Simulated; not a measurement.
Geometry relaxation of Mo8Si16HC (part 1 of 3)

The run: geometry relaxation of Mo8Si16HC (slab, 26 atoms in the cell). Method and program: DFT PBE+D3(BJ), scalar-relativistic, plane waves, PAW, no spin polarisation.

The structure derives from an entry of the Crystallography Open Database. The input holds or restrains some coordinates. Forces given for the steps count only the free coordinates. It belongs to a series of runs on one base structure; here: CH put at a bridge Si-Si site.

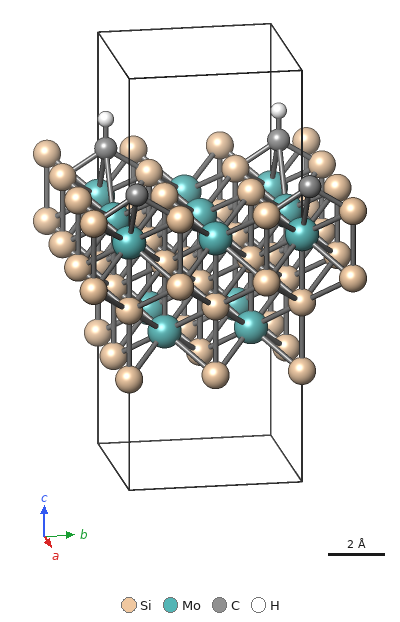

Fig. 1: The input geometry (ball-and-stick view of the cell of the calculation, with the vacuum cut short, seen slightly off an axis; bonded neighbours outside the cell are drawn too). An atom can appear more than once, as a periodic image.

## Input
```yaml
crystal:
  lattice:
    - [6.3569396825, 0.0, 0.0]
    - [0.0, 6.3569396825, 0.0]
    - [0.0, 0.0, 26.5773730952]
  atoms:
    - { symbol: Si, position: [0.5, 0.0, 0.3198209232] }
    - { symbol: Si, position: [0.5, 0.5, 0.3198209232] }
    - { symbol: Si, position: [0.0, 0.0, 0.3198209232] }
    - { symbol: Si, position: [0.0, 0.5, 0.3198209232] }
    - { symbol: Mo, position: [0.25, 0.75, 0.3683442067] }
    - { symbol: Mo, position: [0.25, 0.25, 0.3683442067] }
    - { symbol: Mo, position: [0.75, 0.75, 0.3683442067] }
    - { symbol: Mo, position: [0.75, 0.25, 0.3683442067] }
    - { symbol: Si, position: [0.5, 0.0, 0.4168674904] }
    - { symbol: Si, position: [0.5, 0.5, 0.4168674904] }
    - { symbol: Si, position: [0.0, 0.0, 0.4168674904] }
    - { symbol: Si, position: [0.0, 0.5, 0.4168674904] }
    - { symbol: Si, position: [0.75, 0.75, 0.4643872204] }
    - { symbol: Si, position: [0.75, 0.25, 0.4643872204] }
    - { symbol: Si, position: [0.25, 0.75, 0.4643872204] }
    - { symbol: Si, position: [0.25, 0.25, 0.4643872204] }
    - { symbol: Mo, position: [0.5, 0.5, 0.5133170614] }
    - { symbol: Mo, position: [0.5, 0.0, 0.5133170614] }
    - { symbol: Mo, position: [0.0, 0.5, 0.5133170614] }
    - { symbol: Mo, position: [0.0, 0.0, 0.5133170614] }
    - { symbol: Si, position: [0.75, 0.75, 0.5593429445] }
    - { symbol: Si, position: [0.75, 0.25, 0.5593429445] }
    - { symbol: Si, position: [0.25, 0.75, 0.5593429445] }
    - { symbol: Si, position: [0.25, 0.25, 0.5593429445] }
    - { symbol: C, position: [0.25, 0.0, 0.5969689355] }
    - { symbol: H, position: [0.25, 0.0, 0.6383575255] }
basis:
  ecutwfc: 420
kpoints:
  mp_grid: { grid: [5, 5, 1] }
hamiltonian:
  xc: pbe
  dispersion: d3bj
scf:
  occupations: { method: gaussian, width: 0.1 }
output:
  forces: true
  eigenvalues: true
  write_density: true
  write_potential: true
  elf: true
  volumetric_format: npy
relax:
  adjacent_minimum: "off"
  f_tol: 0.03
  max_steps: 70
  constraints: [{ sites: [0, 1, 2, 3, 4, 5, 6, 7, 8, 9, 10, 11] }]
efield:
  axis: 3
  dipole_correction: true
  ramp_width: 0.04
```

Hardware: 4 threads of Intel Xeon (Sapphire Rapids), 32 GiB of memory available, shared host.

Launched with:
```bash
dft run input.yaml --threads 4 --pin off --max-ram 10240MiB --backend cpu --events-out ev --progress --plain --runs-dir out
```

## Log
```
Engine: dft, x86_64-unknown-linux-gnu
Pseudopotentials: kind: paw
Pseudopotential: Si, paw, valence charge 4, recommended cutoff 420 eV (normal), Si.paw
Pseudopotential: Mo, paw, valence charge 14, recommended cutoff 420 eV (normal), Mo.paw
Pseudopotential: C, paw, valence charge 4, recommended cutoff 420 eV (normal), C.paw
Pseudopotential: H, paw, valence charge 1, recommended cutoff 420 eV (normal), H.paw
Functional definition: PBE
  parameter kappa = 0.804
  parameter beta = 0.06672455060314922
  exchange = pbe_x(kappa = kappa, mu = beta*pi^2/3)
  correlation = pbe_c(beta = beta)
Crystal: 26 atoms, lattice volume = 1074.010 Å³
Basis set: ecut = 420 eV, 20981 PW (Γ), exchange–correlation on 90×90×360 points (8 copies of the dense FFT grid, shifted against one another)
Bands: 117, of which v1, the nominal top of the filled ones, is band 91 counted from 1 (90 counted from 0)
Symmetry: 4 space group operations
Space group: Pmm2 (ITA 25), of the structure as read, at distance tolerance 1.0e-4 Å
k-points: 9 of 25
Non-local potential: Si, projectors of the file, l = 0: 2, l = 1: 2, l = 2: 2
Non-local potential: Mo, projectors of the file, l = 0: 3, l = 1: 2, l = 2: 2, l = 3: 1
Non-local potential: C, projectors of the file, l = 0: 2, l = 1: 2, l = 2: 1
Non-local potential: H, projectors of the file, l = 0: 2, l = 1: 1
PAW form: soft (Blöchl's): semilocal exchange-correlation on the pseudo side does not see the compensation charge
PAW one-centre angular grid: Si, 110 points (default); XC on 64 Gauss nodes
PAW one-centre angular grid: Mo, 590 points (default); XC on 64 Gauss nodes
PAW one-centre angular grid: C, 110 points (default); XC on 64 Gauss nodes
PAW one-centre angular grid: H, 110 points (default); XC on 64 Gauss nodes
Initial density: superposition of atomic densities (neutral atoms: chi_scale 0, normalization atom), corrected by the library's trained network
Initial wavefunctions: pseudopotential atomic-orbital guess
Functional: x = pbe(κ = 0.804, μ = 0.2195149727645171), c = pbe(β = 0.06672455060314922)
SCF iter   1: F=—  HF=-50097.781463 eV  |F-HF|=—  |Δ(HF+E_count)|=         —  Δρ=3.93e-3  dr2=6.47e-1  ethr=1.77e-3  p=0.083 e·Å  D=1.40e-2 V/Å  ΔV_dip=-0.37 eV  dr2_dipole=7.62e-3  V_vac-E_F(+/−)=4.65/5.02 eV  ⟨swp⟩=12.3  Hψ=6527  notcnv=0  defer=6
efield: sawtooth ramp at fractional position 0.9591 (placed from the atoms, in the widest stretch of the axis that holds none; the zero of the levels goes with the place), width 0.0400; the density the first Hamiltonian is built on has a dipole p = 0.083 e·Å; the dipole correction subtracts the counter field D = 1.40e-2 V/Å, which shifts the + side's vacuum level by -0.37 eV against the − side's; the planar-averaged density in the ramp window peaks in size at 1.3e-5 e/Å³
preconditioner: auto → LDOS  [metal: Δε(μ)=0.050 eV  Ē_g=6.747 eV  σ=0.100 eV  W_gap=0.27  n_scr=140 (ndim 8)  ℏωp=12.3 eV  f_vac=0.607  D(μ)=10.28/eV (n_scr^D=38)  β→1.0]
SCF iter   2: F=—  HF=-50097.751184 eV  |F-HF|=—  |Δ(HF+E_count)|=   3.03e-2  Δρ=1.94e-3  dr2=2.12e-1  ethr=3.57e-4  p=0.091 e·Å  D=1.54e-2 V/Å  ΔV_dip=-0.41 eV  dr2_dipole=5.47e-4  V_vac-E_F(+/−)=4.14/4.55 eV  ⟨swp⟩=2.2  Hψ=1758  notcnv=0  defer=144
SCF iter   3: F=—  HF=-50097.731449 eV  |F-HF|=—  |Δ(HF+E_count)|=   1.97e-2  Δρ=7.35e-4  dr2=2.26e-2  ethr=1.17e-4  p=0.083 e·Å  D=1.40e-2 V/Å  ΔV_dip=-0.37 eV  dr2_dipole=2.24e-7  V_vac-E_F(+/−)=4.19/4.56 eV  ⟨swp⟩=2.1  Hψ=1388  notcnv=0  defer=144
SCF iter   4: F=—  HF=-50097.728625 eV  |F-HF|=—  |Δ(HF+E_count)|=   2.82e-3  Δρ=2.41e-4  dr2=2.10e-3  ethr=1.25e-5  p=0.083 e·Å  D=1.40e-2 V/Å  ΔV_dip=-0.37 eV  dr2_dipole=4.50e-6  V_vac-E_F(+/−)=4.16/4.53 eV  ⟨swp⟩=2.4  Hψ=1670  notcnv=0  defer=144
SCF iter   5: F=—  HF=-50097.728084 eV  |F-HF|=—  |Δ(HF+E_count)|=   5.41e-4  Δρ=8.18e-5  dr2=1.42e-4  ethr=1.16e-6  p=0.083 e·Å  D=1.40e-2 V/Å  ΔV_dip=-0.37 eV  dr2_dipole=2.22e-6  V_vac-E_F(+/−)=4.15/4.52 eV  ⟨swp⟩=3.0  Hψ=1936  notcnv=0  defer=63
SCF iter   6: F=—  HF=-50097.728115 eV  |F-HF|=—  |Δ(HF+E_count)|=   3.12e-5  Δρ=3.24e-5  dr2=2.52e-5  ethr=7.86e-8  p=0.083 e·Å  D=1.40e-2 V/Å  ΔV_dip=-0.37 eV  dr2_dipole=2.07e-9  V_vac-E_F(+/−)=4.14/4.51 eV  ⟨swp⟩=2.4  Hψ=1655  notcnv=0  defer=63
SCF iter   7: F=-50097.728121 eV  HF=-50097.728120 eV  |F-HF|=1.07e-6  |Δ(HF+E_count)|=   4.88e-6  Δρ=1.14e-5  dr2=2.33e-6  ethr=1.24e-8  p=0.083 e·Å  D=1.40e-2 V/Å  ΔV_dip=-0.37 eV  dr2_dipole=4.00e-9  V_vac-E_F(+/−)=4.14/4.51 eV  ⟨swp⟩=31.8  Hψ=12536  notcnv=0
SCF 1 converged in 7 iterations: F = -50097.728121 eV  dr2 = 2.33e-6
  Residual-converged pass: ⟨swp⟩=1.0  Hψ=1089  notcnv=0  max |occ|·‖R‖ = 7.0e-9 eV (tolerance 1.0e-8 eV)  dr2=2.33e-6  dr2_onsite=1.96e-8  max |Δocc| = 7.9e-11
  greatest PAW one-centre occupation: 0.998 electrons in one spin orbital (limit 2), on the Mo atom at site 5 (counted from 0), in its partial waves of l = 0
relax step   1: F+E_penalty+E_count = -50097.72812086 eV  Δ(F+E_penalty+E_count) = +0.000e0 eV  max|allowed force component| = 1.056e0 eV/Å  Δτ_max = 0.0000 Å  (7 SCF iters, dr2 threshold 2.25e-5 eV, accepted)
Initial density: handed on by an earlier stage of this run
Initial wavefunctions: those handed on with the density
iter 1 solved again at ethr=1.14e-4 eV; its pass at ethr=3.10e-3 eV (dr2=2.06e-1 eV) is discarded
SCF iter   1: F=—  HF=-50097.885772 eV  |F-HF|=—  |Δ(HF+E_count)|=         —  Δρ=3.13e-3  dr2=2.11e-1  ethr=1.14e-4  p=0.083 e·Å  D=1.40e-2 V/Å  ΔV_dip=-0.37 eV  dr2_dipole=1.43e-2  V_vac-E_F(+/−)=4.14/4.52 eV  ⟨swp⟩=2.0  Hψ=3359  notcnv=0  defer=169
efield: sawtooth ramp at fractional position 0.9591 (handed on by an earlier solve), width 0.0400; the density the first Hamiltonian is built on has a dipole p = 0.083 e·Å; the dipole correction subtracts the counter field D = 1.40e-2 V/Å, which shifts the + side's vacuum level by -0.37 eV against the − side's; the planar-averaged density in the ramp window peaks in size at 9.0e-7 e/Å³
preconditioner: auto → LDOS  [metal: Δε(μ)=0.012 eV  Ē_g=6.744 eV  σ=0.100 eV  W_gap=0.07  n_scr=140 (ndim 8)  ℏωp=12.3 eV  f_vac=0.609  D(μ)=11.33/eV (n_scr^D=46)  β→1.0]
SCF iter   2: F=—  HF=-50097.876555 eV  |F-HF|=—  |Δ(HF+E_count)|=   9.22e-3  Δρ=1.74e-3  dr2=1.33e-1  ethr=1.14e-4  p=0.091 e·Å  D=1.53e-2 V/Å  ΔV_dip=-0.41 eV  dr2_dipole=1.53e-4  V_vac-E_F(+/−)=4.11/4.51 eV  ⟨swp⟩=2.7  Hψ=1662  notcnv=0  defer=169
SCF iter   3: F=—  HF=-50097.853587 eV  |F-HF|=—  |Δ(HF+E_count)|=   2.30e-2  Δρ=5.67e-4  dr2=1.24e-2  ethr=7.37e-5  p=0.085 e·Å  D=1.43e-2 V/Å  ΔV_dip=-0.38 eV  dr2_dipole=2.10e-4  V_vac-E_F(+/−)=4.13/4.51 eV  ⟨swp⟩=2.1  Hψ=1560  notcnv=0  defer=169
SCF iter   4: F=—  HF=-50097.850894 eV  |F-HF|=—  |Δ(HF+E_count)|=   2.69e-3  Δρ=1.03e-4  dr2=2.89e-4  ethr=6.83e-6  p=0.083 e·Å  D=1.39e-2 V/Å  ΔV_dip=-0.37 eV  dr2_dipole=4.44e-5  V_vac-E_F(+/−)=4.14/4.51 eV  ⟨swp⟩=2.8  Hψ=1880  notcnv=0  defer=169
SCF iter   5: F=-50097.850886 eV  HF=-50097.850900 eV  |F-HF|=1.41e-5  |Δ(HF+E_count)|=   6.33e-6  Δρ=3.68e-5  dr2=3.31e-5  ethr=3.85e-8  p=0.082 e·Å  D=1.37e-2 V/Å  ΔV_dip=-0.37 eV  dr2_dipole=2.78e-6  V_vac-E_F(+/−)=4.14/4.51 eV  ⟨swp⟩=28.6  Hψ=13857  notcnv=0
SCF 2 converged in 5 iterations: F = -50097.850886 eV  dr2 = 3.31e-5
relax step   2: F+E_penalty+E_count = -50097.85088614 eV  Δ(F+E_penalty+E_count) = -1.228e-1 eV  max|allowed force component| = 8.628e-1 eV/Å  Δτ_max = 0.0670 Å  (5 SCF iters, dr2 threshold 6.97e-5 eV, accepted)
SCF iter   1: F=—  HF=-50097.951450 eV  |F-HF|=—  |Δ(HF+E_count)|=         —  Δρ=3.69e-3  dr2=1.25e-1  ethr=1.76e-3  p=0.082 e·Å  D=1.37e-2 V/Å  ΔV_dip=-0.37 eV  dr2_dipole=2.26e-3  V_vac-E_F(+/−)=4.15/4.52 eV  ⟨swp⟩=3.1  Hψ=1983  notcnv=0  defer=166
efield: sawtooth ramp at fractional position 0.9591 (handed on by an earlier solve), width 0.0400; the density the first Hamiltonian is built on has a dipole p = 0.082 e·Å; the dipole correction subtracts the counter field D = 1.37e-2 V/Å, which shifts the + side's vacuum level by -0.37 eV against the − side's; the planar-averaged density in the ramp window peaks in size at 8.8e-7 e/Å³
preconditioner: auto → LDOS  [metal: Δε(μ)=0.054 eV  Ē_g=6.763 eV  σ=0.100 eV  W_gap=0.30  n_scr=140 (ndim 8)  ℏωp=12.3 eV  f_vac=0.609  D(μ)=11.02/eV (n_scr^D=38)  β→1.0]
SCF iter   2: F=—  HF=-50097.929071 eV  |F-HF|=—  |Δ(HF+E_count)|=   2.24e-2  Δρ=1.36e-3  dr2=3.59e-2  ethr=6.88e-5  p=0.097 e·Å  D=1.64e-2 V/Å  ΔV_dip=-0.44 eV  dr2_dipole=6.36e-5  V_vac-E_F(+/−)=4.08/4.52 eV  ⟨swp⟩=3.0  Hψ=2045  notcnv=0  defer=172
SCF iter   3: F=—  HF=-50097.922243 eV  |F-HF|=—  |Δ(HF+E_count)|=   6.83e-3  Δρ=3.63e-4  dr2=5.06e-3  ethr=1.99e-5  p=0.085 e·Å  D=1.44e-2 V/Å  ΔV_dip=-0.38 eV  dr2_dipole=2.40e-4  V_vac-E_F(+/−)=4.13/4.52 eV  ⟨swp⟩=2.2  Hψ=1433  notcnv=0  defer=172
SCF iter   4: F=—  HF=-50097.921392 eV  |F-HF|=—  |Δ(HF+E_count)|=   8.51e-4  Δρ=1.06e-4  dr2=3.92e-4  ethr=2.79e-6  p=0.084 e·Å  D=1.41e-2 V/Å  ΔV_dip=-0.37 eV  dr2_dipole=2.95e-5  V_vac-E_F(+/−)=4.14/4.52 eV  ⟨swp⟩=2.8  Hψ=1755  notcnv=0  defer=172
SCF iter   5: F=-50097.921344 eV  HF=-50097.921353 eV  |F-HF|=8.47e-6  |Δ(HF+E_count)|=   3.94e-5  Δρ=2.89e-5  dr2=2.07e-5  ethr=2.57e-8  p=0.083 e·Å  D=1.40e-2 V/Å  ΔV_dip=-0.37 eV  dr2_dipole=2.25e-6  V_vac-E_F(+/−)=4.14/4.52 eV  ⟨swp⟩=28.4  Hψ=13649  notcnv=0
SCF 3 converged in 5 iterations: F = -50097.921344 eV  dr2 = 2.07e-5
relax step   3: F+E_penalty+E_count = -50097.92134418 eV  Δ(F+E_penalty+E_count) = -7.046e-2 eV  max|allowed force component| = 3.609e-1 eV/Å  Δτ_max = 0.1115 Å  (5 SCF iters, dr2 threshold 4.65e-5 eV, accepted)
SCF iter   1: F=—  HF=-50097.995025 eV  |F-HF|=—  |Δ(HF+E_count)|=         —  Δρ=4.29e-3  dr2=1.44e-1  ethr=9.82e-4  p=0.083 e·Å  D=1.40e-2 V/Å  ΔV_dip=-0.37 eV  dr2_dipole=1.04e-3  V_vac-E_F(+/−)=4.14/4.52 eV  ⟨swp⟩=4.1  Hψ=2355  notcnv=0  defer=168
efield: sawtooth ramp at fractional position 0.9591 (handed on by an earlier solve), width 0.0400; the density the first Hamiltonian is built on has a dipole p = 0.083 e·Å; the dipole correction subtracts the counter field D = 1.40e-2 V/Å, which shifts the + side's vacuum level by -0.37 eV against the − side's; the planar-averaged density in the ramp window peaks in size at 6.6e-7 e/Å³
preconditioner: auto → LDOS  [metal: Δε(μ)=0.038 eV  Ē_g=6.786 eV  σ=0.100 eV  W_gap=0.21  n_scr=140 (ndim 8)  ℏωp=12.3 eV  f_vac=0.610  D(μ)=11.50/eV (n_scr^D=46)  β→1.0]
SCF iter   2: F=—  HF=-50097.965851 eV  |F-HF|=—  |Δ(HF+E_count)|=   2.92e-2  Δρ=1.32e-3  dr2=3.55e-2  ethr=7.96e-5  p=0.095 e·Å  D=1.60e-2 V/Å  ΔV_dip=-0.43 eV  dr2_dipole=6.94e-7  V_vac-E_F(+/−)=4.09/4.52 eV  ⟨swp⟩=3.0  Hψ=1939  notcnv=0  defer=164
SCF iter   3: F=—  HF=-50097.961791 eV  |F-HF|=—  |Δ(HF+E_count)|=   4.06e-3  Δρ=5.30e-4  dr2=1.01e-2  ethr=1.96e-5  p=0.088 e·Å  D=1.48e-2 V/Å  ΔV_dip=-0.39 eV  dr2_dipole=4.81e-5  V_vac-E_F(+/−)=4.12/4.52 eV  ⟨swp⟩=2.7  Hψ=1870  notcnv=0  defer=164
SCF iter   4: F=—  HF=-50097.959540 eV  |F-HF|=—  |Δ(HF+E_count)|=   2.25e-3  Δρ=1.43e-4  dr2=4.50e-4  ethr=5.55e-6  p=0.087 e·Å  D=1.47e-2 V/Å  ΔV_dip=-0.39 eV  dr2_dipole=2.18e-5  V_vac-E_F(+/−)=4.12/4.52 eV  ⟨swp⟩=2.4  Hψ=1779  notcnv=0  defer=164
SCF iter   5: F=—  HF=-50097.959487 eV  |F-HF|=—  |Δ(HF+E_count)|=   5.29e-5  Δρ=4.06e-5  dr2=2.79e-5  ethr=2.48e-7  p=0.087 e·Å  D=1.47e-2 V/Å  ΔV_dip=-0.39 eV  dr2_dipole=1.69e-6  V_vac-E_F(+/−)=4.13/4.52 eV  ⟨swp⟩=2.8  Hψ=1640  notcnv=0  defer=164
SCF iter   6: F=-50097.959493 eV  HF=-50097.959501 eV  |F-HF|=8.07e-6  |Δ(HF+E_count)|=   1.43e-5  Δρ=1.64e-5  dr2=1.23e-5  ethr=1.26e-8  p=0.087 e·Å  D=1.46e-2 V/Å  ΔV_dip=-0.39 eV  dr2_dipole=1.41e-6  V_vac-E_F(+/−)=4.13/4.52 eV  ⟨swp⟩=31.0  Hψ=13661  notcnv=0
SCF 4 converged in 6 iterations: F = -50097.959493 eV  dr2 = 1.23e-5
relax step   4: F+E_penalty+E_count = -50097.95949320 eV  Δ(F+E_penalty+E_count) = -3.815e-2 eV  max|allowed force component| = 3.230e-1 eV/Å  Δτ_max = 0.1351 Å  (6 SCF iters, dr2 threshold 2.28e-5 eV, accepted)
```

The PBE+D3(BJ) relaxation behind this (26 atoms in its input) took 3.1 min of wall time on 4 threads of Intel Xeon Platinum 8488C (Sapphire Rapids). The machine was shared, so the time is rough. The program was a development build.
